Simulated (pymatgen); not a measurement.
# Ca₄Mg₃H₁₄: X-ray and neutron lines compared

Ca₄Mg₃H₁₄, hexagonal, space group P6̄2m (No. 189), a = 6.240 Å and c = 6.860 Å (computed by DFT). The two patterns below are simulations from the same structure, for Cu Kα₁ radiation (1.5406 Å) and neutrons of 1.5402 Å (without magnetic scattering). The axis Q = 4π sin θ/λ doesn’t depend on the wavelength, so lines of the same planes stand at the same place.

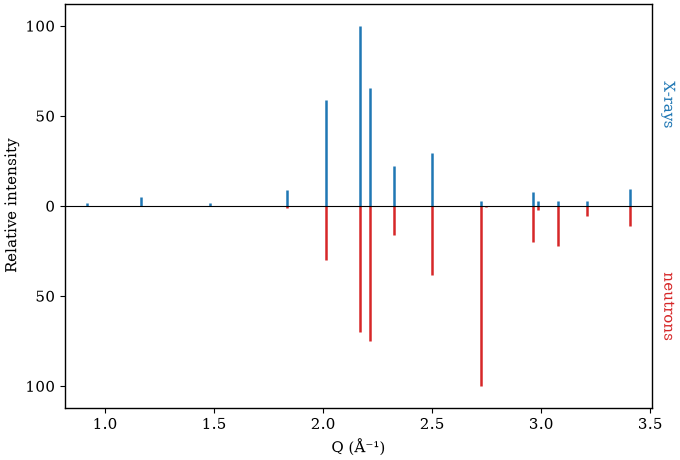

In the range that both cover, (102) (d = 2.896 Å) is the strongest line with X-rays and (112) (d = 2.308 Å) with neutrons. (112) goes from 2 % with X-rays to 100 % with neutrons. (102) goes from 100 % with X-rays to 70 % with neutrons. X-rays scatter from electrons, so Ca with 20 of them outweighs H with 1, and the atoms' scattering falls off towards high Q. Neutrons scatter from nuclei, without such a fall-off, and with scattering lengths that have nothing to do with the number of electrons: 4.7 fm for Ca, 5.4 fm for Mg and −3.7 fm for H. The negative sign of H means a phase opposite to that of the other nuclei. The X-ray pattern was computed with B factors of 0.9 to 1.9 Å², the neutron pattern with B factors of 0.9 to 1.4 Å². Both patterns are scaled to their strongest line in the range shown; lines under about 0.5 % are missing. The structure is taken as given: this run doesn't tell whether it is the form that the compound takes at room conditions.

What the underlying runs cost (pymatgen, Ca4Mg3H14), all on 1 thread of Arm Neoverse V2, shared host:

| run | wall time |
| --- | --- |
| X-ray powder pattern | 1.4 s |
| neutron powder pattern | 1.2 s |
